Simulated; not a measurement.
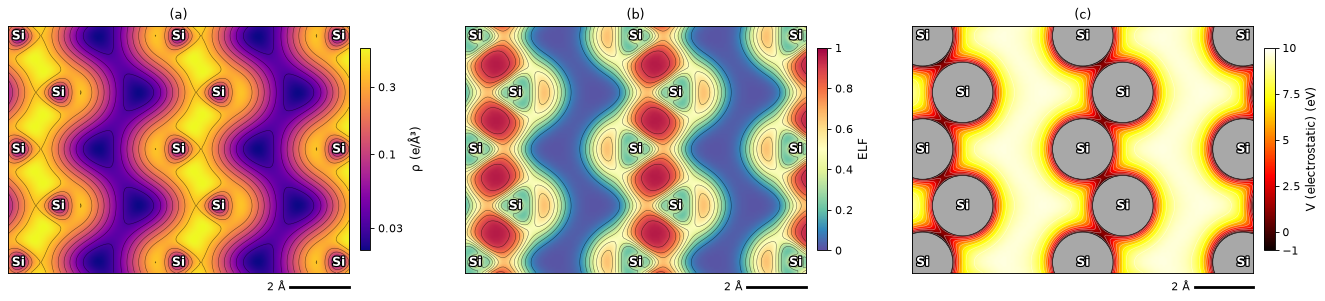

Figure 1: Si. (a) valence pseudo-density; (b) electron localisation function; (c) electrostatic potential (local pseudopotential plus Hartree) felt by an electron on the (101) plane of the conventional cell. Grey discs cover the atomic cores in the potential map.

Space group Fd-3m; a structure from a database of computed crystals, not necessarily the ambient phase.

Computed with DFT PBE, scalar-relativistic, plane waves, PAW.

Core electrons are frozen (PAW), and the valence fields are smoothed inside the atomic spheres.

```cif
data_structure
_symmetry_space_group_name_H-M 'P 1'
_symmetry_Int_Tables_number 1
_cell_length_a 5.4701
_cell_length_b 5.4701
_cell_length_c 5.4701
_cell_angle_alpha 90.000
_cell_angle_beta 90.000
_cell_angle_gamma 90.000
_cell_volume 163.68
loop_
_atom_site_label
_atom_site_type_symbol
_atom_site_fract_x
_atom_site_fract_y
_atom_site_fract_z
_atom_site_occupancy
Si1 Si 0.25000 0.25000 0.25000 1
Si2 Si 0.75000 0.75000 0.25000 1
Si3 Si 0.75000 0.25000 0.75000 1
Si4 Si 0.25000 0.75000 0.75000 1
Si5 Si 0.00000 0.00000 0.00000 1
Si6 Si 0.50000 0.50000 0.00000 1
Si7 Si 0.50000 0.00000 0.50000 1
Si8 Si 0.00000 0.50000 0.50000 1
```

Q: Interpret the plot.

A: Atoms in the plane: Si.
Si–Si (2.37 Å): ρ at the midpoint is about 0.56 e/Å³; the ELF peaks at about 0.95 between the atoms (localised, covalent bonding).
Between the atoms the lowest density in this plane is 0.02 e/Å³.
Outside the cores the potential energy rises away from the atoms and is highest about 2.4 Å from the nearest atoms; its zero is arbitrary.

Q: Does the calculation make it a metal, or give it a gap?

A: It is gapped, with a Kohn–Sham gap of 0.65 eV on the k-point mesh (the band edges may lie off the mesh, which would make the gap smaller).

The PBE cell relaxation behind this (2 atoms in its input) needed 5.7 s (wall time) on 4 threads of Intel Xeon at 2.1 GHz (Emerald Rapids), with a peak memory of 0.31 GiB. Launch command: `dft run input.yaml --threads 4 --pin off --max-ram 8192MiB --backend cpu --events-out ev --progress --plain --runs-dir out`. The host was shared, so the time is rough. The program was a development build.
